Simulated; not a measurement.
**LiTaO3 (R3c): how ε∞ follows the gap**

The empty bands of LiTaO3 (R3c) are shifted up rigidly by Δ, and ε∞ along x is computed for each shift. x, y and z are the Cartesian axes of the input cell.

Cell: a, b, c = 5.474, 5.474, 5.474 Å (primitive vectors), 10 atoms.

Method: PBE, independent particles, k-mesh 6×6×6 with interpolation inside its cells, Gaussian parameter 0.1 eV.

Launch of the response step: `dft run input.yaml --threads 4 --pin off --max-ram 8192MiB --backend cpu --events-out ev --progress --plain --runs-dir out`. The series took 4.7 min in all, on 4 threads of Intel(R) Xeon(R) Processor @ 2.70GHz, on a shared host.

| Δ (eV) | ε∞ along x |
| --- | --- |
| 0.00 | 5.261 |
| 0.40 | 5.044 |
| 0.80 | 4.851 |
| 1.20 | 4.678 |
| 1.60 | 4.523 |
| 2.00 | ? |

With one effective transition at E₀ and fixed dipole strength, ε∞ − 1 = A/(E₀ + Δ), so 1/(ε∞ − 1) is linear in Δ.

Working, on the rows shown:

| x = Δ (eV) | y = 1/(ε∞ − 1) |
| --- | --- |
| 0 | 0.234687 |
| 0.4 | 0.24728 |
| 0.8 | 0.259673 |
| 1.2 | 0.271887 |
| 1.6 | 0.283849 |

Means: x̄ = 0.8, ȳ = 0.25948. Σ(x − x̄)(y − ȳ) = 0.04917, Σ(x − x̄)² = 1.6. Slope = 0.04917 / 1.6 = 0.03073; intercept = ȳ − slope · x̄ = 0.23489. Turned back into ε∞ along x, the line misses the rows shown by at most 0.0037.

**Question.** What does the fit predict for the withheld row, and how well does it do?

**Answer.** At x = 2 the line gives y = 0.29635, that is 4.374. The run gave 4.381, so the extrapolation is off by 0.0067, 0.8 % of the range in the table.

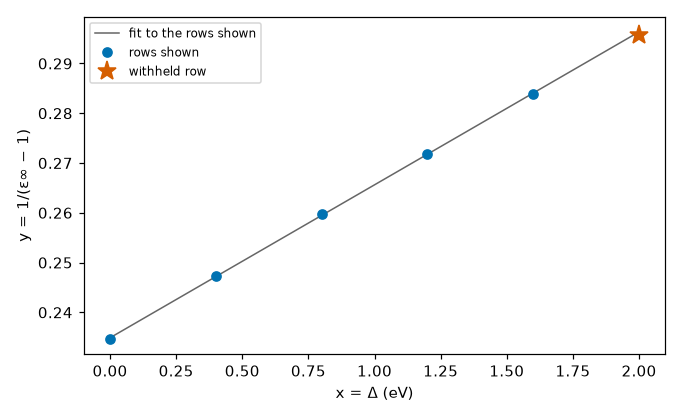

Refitted with all rows, the slope is 0.03052 and the intercept 0.235. These give E₀ = intercept/slope = 7.7 eV, far above the least direct gap of 3.93 eV: most of the screening comes from transitions well over the edge. Over the first step ε∞ falls by 10 % per eV. Excitons are left out and so are local fields; PBE gaps are as a rule too small. Spin-orbit coupling is left out.
